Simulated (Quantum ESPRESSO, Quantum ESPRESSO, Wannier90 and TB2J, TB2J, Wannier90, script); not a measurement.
# CoO: do exchange couplings predict the energies of magnetic orders?

Aim: exchange couplings of CoO from a Wannier model, and a test of them on the energies of other orders.

Program: Quantum ESPRESSO, Wannier90 and TB2J. Level of theory: PBE, plane waves, collinear spins. Results are calculated unless marked as measured.

## 1. Starting point

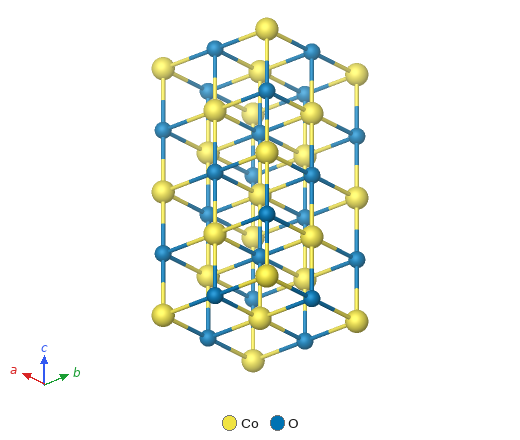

The starting structure, seen from a free direction (cobalt yellow, oxygen blue). 1×1×2 cells are drawn. This picture shows the conventional cell, with its axes. Some periodic images of atoms are drawn too.

The cell is taken from the Crystallography Open Database. 

## 2. Self-consistent run

Isotropic couplings come from the two spin channels of a collinear state, so this run has no spin–orbit coupling. It also sets the energy scale for the windows.

Starting order: parallel moments.

scf.in

```
&control
  calculation = 'scf', prefix = 'w', outdir = './tmp', pseudo_dir = './pseudo'
/
&system
  ibrav = 0, nat = 2, ntyp = 2
  ecutwfc = 82
  occupations = 'smearing', smearing = 'fd', degauss = 0.003675
  nbnd = 17
  nspin = 2
  starting_magnetization(1) = 0.265
/
&electrons
  conv_thr = 1e-09, mixing_beta = 0.4, mixing_mode = 'plain', electron_maxstep = 100
/
CELL_PARAMETERS angstrom
 0.00000000 2.13150000 2.13150000
 2.13150000 0.00000000 2.13150000
 2.13150000 2.13150000 0.00000000
ATOMIC_SPECIES
 Co 1.0 Co.upf
 O 1.0 O.upf
ATOMIC_POSITIONS crystal
 Co 0.00000000 0.00000000 0.00000000
 O 0.50000000 0.50000000 0.50000000
K_POINTS automatic
 8 8 8 0 0 0
```

The run is started by

```sh
OMP_NUM_THREADS=1 mpirun -n 4 pw.x -nk 4 -in scf.in > scf.out
```

Numbers of over 12 decimals in the logs are rounded to 6 here.

Output:

```text
[excerpt: banner, timings and solver notes left out]
Program PWSCF v.7.5 starts
     bravais-lattice index     =            0
     lattice parameter (alat)  =       5.6964  a.u.
     unit-cell volume          =     130.7021 (a.u.)^3
     number of atoms/cell      =            2
     number of atomic types    =            2
     number of electrons       =        23.00
     number of Kohn-Sham states=           17
     kinetic-energy cutoff     =      82.0000  Ry
     charge density cutoff     =     328.0000  Ry
     scf convergence threshold =      1.0E-09
     mixing beta               =       0.4000
     number of iterations used =            8  plain     mixing
     Exchange-correlation= PBE
                           (   1   4   3   4   0   0   0)
     celldm(1)=   5.696383  celldm(2)=   0.000000  celldm(3)=   0.000000
     celldm(4)=   0.000000  celldm(5)=   0.000000  celldm(6)=   0.000000
     crystal axes: (cart. coord. in units of alat)
               a(1) = (   0.000000   0.707107   0.707107 )
               a(2) = (   0.707107   0.000000   0.707107 )
               a(3) = (   0.707107   0.707107   0.000000 )
     reciprocal axes: (cart. coord. in units 2 pi/alat)
               b(1) = ( -0.707107  0.707107  0.707107 )
               b(2) = (  0.707107 -0.707107  0.707107 )
               b(3) = (  0.707107  0.707107 -0.707107 )
     PseudoPot. # 1 for Co read from file:
     ./pseudo/Co.upf
     Pseudo is Norm-conserving + core correction, Zval = 17.0
     Generated using ONCVPSP code by D. R. Hamann
     PseudoPot. # 2 for O  read from file:
     ./pseudo/O.upf
     Pseudo is Norm-conserving + core correction, Zval =  6.0
     Generated using ONCVPSP code by D. R. Hamann
     atomic species   valence    mass     pseudopotential
     Co               17.00     1.00000     Co( 1.00)
     O                 6.00     1.00000     O ( 1.00)
     Starting magnetic structure
     atomic species   magnetization
     Co              0.265
     O               0.000
     48 Sym. Ops., with inversion, found
   Cartesian axes
     site n.     atom                  positions (alat units)
         1        Co     tau(   1) = (   0.0000000   0.0000000   0.0000000  )
         2        O      tau(   2) = (   0.7071068   0.7071068   0.7071068  )
     number of k points=    29  Fermi-Dirac smearing, width (Ry)=  0.0037
[... cut ...]
          k =-0.1768-0.5303 0.7071 (  1654 PWs)   bands (ev):
   -80.0278 -43.2442 -43.2280 -43.2237  -4.2887   7.7356   9.6012   9.7859
    12.8572  14.2078  14.2887  14.9278  15.6920  21.4471  24.4924  25.5875
    29.3363
          k =-0.0884-0.4419 0.6187 (  1640 PWs)   bands (ev):
   -80.0272 -43.2433 -43.2337 -43.2242  -4.1394   7.9369   8.7696   9.5449
    13.3685  14.0427  14.2820  15.1861  15.7985  22.5274  23.9219  24.8849
    28.5270
          k = 0.0000-0.3536 0.5303 (  1639 PWs)   bands (ev):
   -80.0274 -43.2413 -43.2355 -43.2219  -4.1573   7.8202   8.6741   9.5033
    13.7652  13.8597  14.2799  15.1324  16.1869  22.8263  23.7341  24.5914
    28.5945
          k =-0.7071 0.1768-0.0000 (  1642 PWs)   bands (ev):
   -80.0271 -43.2464 -43.2303 -43.2272  -4.1523   7.9083   9.4859   9.6332
    12.7730  14.1940  14.2738  14.9392  15.3858  21.5871  24.3079  25.4683
    29.0554
          k =-0.7071 0.3536 0.0000 (  1628 PWs)   bands (ev):
   -80.0270 -43.2384 -43.2384 -43.2264  -4.1008   8.5120   8.5120   9.1078
    13.7594  13.7594  14.2739  14.9978  15.7219  22.9876  24.5538  24.5538
    27.3260
     the Fermi energy is    14.1310 ev
!    total energy              =    -339.06477384 Ry
     estimated scf accuracy    <          8.7E-10 Ry
     smearing contrib. (-TS)   =      -0.00243725 Ry
     internal energy E=F+TS    =    -339.06233659 Ry
     The total energy is F=E-TS. E is the sum of the following terms:
     one-electron contribution =    -153.36684875 Ry
     hartree contribution      =      91.33221402 Ry
     xc contribution           =     -64.46484015 Ry
     ewald contribution        =    -212.56286172 Ry
     total magnetization       =     2.98 Bohr mag/cell
     absolute magnetization    =     3.00 Bohr mag/cell
     convergence has been achieved in  12 iterations
     XML data file, charge density, pseudopotentials, collected wavefunctions
     Called by init_run:
     Called by electrons:
     Called by c_bands:
     Called by *egterg:
     Called by h_psi:
                                        0.00s GPU  (     520 calls)
     General routines
     Parallel routines
=------------------------------------------------------------------------------=
   JOB DONE.
=------------------------------------------------------------------------------=
=------------------------------------------------------------------------------=
   JOB DONE.
=------------------------------------------------------------------------------=
```

It took 6.8 s on 4 MPI ranks of Intel Xeon Platinum 8488C (Sapphire Rapids), shared host; 26 s of CPU time.

Read from the output:

```
Fermi energy           : 14.13 eV
magnetization          : 2.98 μB
absolute magnetization : 3 μB
```

Spin moment in the sphere by atom:

```csv
atom,spin moment in the sphere (μB)
Co1,2.53
O2,0.35
```

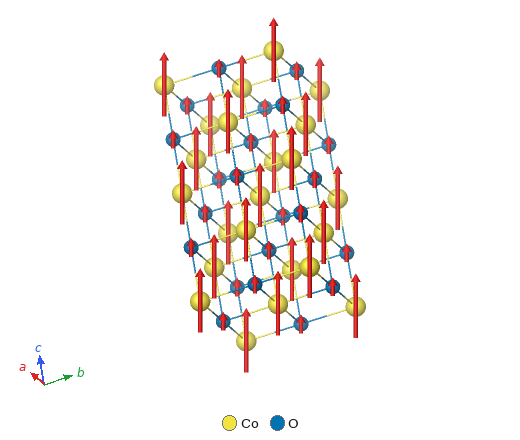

Spin moment in the sphere as arrows, the longest 2.53 μB. Up and down stand for the sign. Arrows give size and sign along the axis of quantisation, drawn up and down the page. Each arrow also spans its atom, so small moments look longer than they are. 1×1×2 conventional cells are drawn. Some periodic images of atoms are drawn too.

The run ends ferromagnetic, in the typed pattern.

## 3. States on the Wannier mesh

This interface needs every point of a uniform mesh, without symmetry, and many empty states for the outer window.

nscf.in

```
&control
  calculation = 'nscf', prefix = 'w', outdir = './tmp', pseudo_dir = './pseudo', verbosity = 'low'
/
&system
  ibrav = 0, nat = 2, ntyp = 2
  ecutwfc = 82
  occupations = 'smearing', smearing = 'fd', degauss = 0.003675
  nbnd = 21
  nspin = 2
  starting_magnetization(1) = 0.265
  nosym = .true., noinv = .true.
/
&electrons
  conv_thr = 1e-09, mixing_beta = 0.4, mixing_mode = 'plain', electron_maxstep = 100, diago_full_acc = .true.
/
CELL_PARAMETERS angstrom
 0.00000000 2.13150000 2.13150000
 2.13150000 0.00000000 2.13150000
 2.13150000 2.13150000 0.00000000
ATOMIC_SPECIES
 Co 1.0 Co.upf
 O 1.0 O.upf
ATOMIC_POSITIONS crystal
 Co 0.00000000 0.00000000 0.00000000
 O 0.50000000 0.50000000 0.50000000
K_POINTS crystal
216
 0.0000000000 0.0000000000 0.0000000000 0.00462963
 0.0000000000 0.0000000000 0.1666666667 0.00462963
 0.0000000000 0.0000000000 0.3333333333 0.00462963
 ... (the rest of the uniform mesh)
```

The run is started by

```sh
OMP_NUM_THREADS=1 mpirun -n 4 pw.x -nk 4 -in nscf.in > nscf.out
```

Output:

```text
[excerpt: banner, timings and solver notes left out]
[banner, memory and clock lines left out]
     bravais-lattice index     =            0
     lattice parameter (alat)  =       5.6964  a.u.
     unit-cell volume          =     130.7021 (a.u.)^3
     number of atoms/cell      =            2
     number of atomic types    =            2
     number of electrons       =        23.00
     number of Kohn-Sham states=           21
     kinetic-energy cutoff     =      82.0000  Ry
     charge density cutoff     =     328.0000  Ry
[...]
new r_m :   0.2917 (alat units)  1.6615 (a.u.) for type    2
     The potential is recalculated from file :
     ./tmp/w.save/charge-density
     Starting wfcs are   14 randomized atomic wfcs +    7 random wfcs
     Band Structure Calculation
     End of band structure calculation
     Number of k-points >= 100: set verbosity='high' to print the bands.
     the Fermi energy is    14.1297 ev
     (compare with:    14.1310 eV, computed in scf)
     XML data file, pseudopotentials, collected wavefunctions
                                        0.00s GPU  (    3602 calls)
                                        0.00s GPU  (    3602 calls)
```

It took 24 s on 4 MPI ranks.

## 4. The interface to Wannier90, spin up

Overlaps and projections are written for Wannier90; the same call with spin_component = 'down' serves the other channel.

pw2wan.in

```
&inputpp
  outdir = './tmp', prefix = 'w', seedname = 'w_up'
  write_mmn = .true., write_amn = .true., spin_component = 'up'
/
```

The run is started by

```sh
OMP_NUM_THREADS=1 mpirun -n 4 pw2wannier90.x -in pw2wan.in > pw2wannier90_up.out
```

Output:

```text
[excerpt: banner, timings and solver notes left out]
[banner, memory and clock lines left out]
     Reading nscf_save data
     ./tmp/w.save/
     IMPORTANT: XC functional enforced from input :
     Exchange-correlation= PBE
                           (   1   4   3   4   0   0   0)
     Any further DFT definition will be discarded
     Please, verify this is what you really want
     Reading collected, re-writing distributed wavefunctions
      Spin CASE ( up )
  Wannier mode is: standalone
  -----------------
  *** Reading nnkp
  -----------------
[...]
0.000000    0.000000    0.000000  2  2  1    1.000000
[... cut ...]
  Reading data about k-point neighbours
  All neighbours are found
  Opening pp-files
  *** Compute  A projections
  Number of local k points =      432
     431     432
  AMN calculated
  ---------------
  *** Compute  M
  ---------------
  Number of local k points =      432
     431     432
  MMN calculated
  *** Orbital terms are not computed
  *** SHC terms are not computed
  ----------------
  *** Write bands
  ----------------
  *** Plot info is not printed
  *** Parity info is not printed
  ------------
  *** Stop pp
  ------------
     Internal routines:
     Internal routines:
```

Run time: 8.8 s. Hardware: 4 MPI ranks; 34 s of CPU time.

## 5. Wannier90, spin up

The subspace is chosen for smoothness across the zone with the frozen states kept; with no localisation steps the functions are the projections of the trial orbitals on that subspace.

w_up.win

```
num_wann = 10
num_bands = 17
exclude_bands = 1-4
dis_win_max = 35.46
dis_froz_max = 17.13
dis_num_iter = 100
dis_conv_tol = 1e-7
dis_mix_ratio = 0.8
num_iter = 0
conv_tol = 1e-6
conv_window = 4
num_print_cycles = 50
guiding_centres = true
write_hr = true
write_xyz = true
begin projections
f=0.000000,0.000000,0.000000:s;d
f=0.500000,0.500000,0.500000:s;p
end projections
begin unit_cell_cart
ang
 0.00000000 2.13150000 2.13150000
 2.13150000 0.00000000 2.13150000
 2.13150000 2.13150000 0.00000000
end unit_cell_cart
begin atoms_frac
Co 0.00000000 0.00000000 0.00000000
O 0.50000000 0.50000000 0.50000000
end atoms_frac
mp_grid = 6 6 6
begin kpoints
 0.0000000000 0.0000000000 0.0000000000
 0.0000000000 0.0000000000 0.1666666667
 0.0000000000 0.0000000000 0.3333333333
 ... (the rest of the uniform mesh)
end kpoints
```

The run is started by

```sh
OMP_NUM_THREADS=1 mpirun -n 4 wannier90.x w_up > wannier90_up.out
```

Output:

```text
[excerpt: banners, tables of k-points and intermediate centres left out]
                                    SYSTEM
                                    ------
                              Lattice Vectors (Ang)
                    a_1     0.000000   2.131500   2.131500
                    a_2     2.131500   0.000000   2.131500
                    a_3     2.131500   2.131500   0.000000
                   Unit Cell Volume:      19.36805  (Ang^3)
                        Reciprocal-Space Vectors (Ang^-1)
                    b_1    -1.473888   1.473888   1.473888
[...]
 All done: wannier90 exiting
```

Hardware: 4 MPI ranks.

This step gave:

```yaml
gauge_invariant_spread: 5.720 Å²
diagonal_spread: 0 Å²
off_diagonal_spread: 1.513 Å²
total_spread: 7.233 Å²
```

Interpolated by postw90 (geninterp) along a path through the zone, the model misses the run's bands near the Fermi energy by 20 meV r.m.s. (112 meV at most).

## 6. Wannier90, spin down

w_dn.win is the same file as w_up.win; the overlaps are those of the other spin channel.

The run is started by

```sh
OMP_NUM_THREADS=1 mpirun -n 4 wannier90.x w_dn > wannier90_dn.out
```

Output:

```text
[excerpt: banners, tables of k-points and intermediate centres left out]
                                    SYSTEM
                                    ------
                              Lattice Vectors (Ang)
                    a_1     0.000000   2.131500   2.131500
                    a_2     2.131500   0.000000   2.131500
                    a_3     2.131500   2.131500   0.000000
                   Unit Cell Volume:      19.36805  (Ang^3)
                        Reciprocal-Space Vectors (Ang^-1)
                    b_1    -1.473888   1.473888   1.473888
[...]
 All done: wannier90 exiting
```

Hardware: 4 MPI ranks.

This step gave:

```yaml
gauge_invariant_spread: 6.100 Å²
diagonal_spread: 0 Å²
off_diagonal_spread: 1.504 Å²
total_spread: 7.604 Å²
```

Interpolated by postw90 (geninterp) along a path through the zone, the model misses the run's bands near the Fermi energy by 1.8 meV r.m.s. (5.5 meV at most).

## 7. Couplings by TB2J, mesh 9×9×9

TB2J builds Green's functions from the two spin models and rotates the on-site exchange splitting of each magnetic atom.

The run is started by

```sh
OMP_NUM_THREADS=1 wann2J.py --posfile POSCAR --efermi 14.1310 --kmesh 9 9 9 --elements Co --prefix_up w_up --prefix_down w_dn --emin -21.4 --nz 60 --rcut 8 --np 1 --output_path TB2J_results > tb2j.out
```

Output:

```text
TB2J version 0.9.22
Copyright (C) 2018-2026  TB2J group.
This software is distributed with the 2-Clause BSD License, without any warranty. For more details, see the LICENSE file delivered with this software.
Reading atomic structure from file ./POSCAR.
Reading Wannier90 hamiltonian: spin up.
Reading Wannier90 hamiltonian: spin down.
Starting to calculate exchange.
Using CPU for calculation.
starting to prepare eigenvalues and eigenvectors for 729 k-points...
Finished preparing eigenvalues and eigenvectors.
starting to prepare eigenvalues and eigenvectors for 729 k-points...
Finished preparing eigenvalues and eigenvectors.
A gap is found at -20.724334, set emin to it.
Green's function Calculation started.
All calculation finished. The results are in TB2J_results directory.
```

The first shells (meV; mean, least and largest); the sums below use all pairs:

```csv
pair,distance (Å),pairs,mean,least,largest
Co-Co,3.014,12,2.84,2.83,2.84
Co-Co,4.263,6,-21.2,-21.2,-21.2
Co-Co,5.221,24,0.103,0.101,0.105
Co-Co,6.029,12,0.776,0.769,0.783
Co-Co,6.740,24,-0.106,-0.108,-0.103
Co-Co,7.384,8,-0.0625,-0.063,-0.0624
```

[end of part 1 of 2]

[Logs and program files are shortened in this print: banners, set-up blocks, solver, clock and traceback lines can be left out without a mark of their own.]

[Logs are printed without paths, hosts, clocks, repeated set-up lines and the standing remarks that a program may print on its own settings, such as how far it seeks lower states.]

[Hosts, paths, dates, database ids (printed as entryN), source tags and the programs' standing remarks are cut or masked in the printed files.]

[Where a cell is said to come from a database of computed structures, the database is the Materials Project.]

[Lattice constants of own cells that a recipe calls measured were typed without a cited source.]
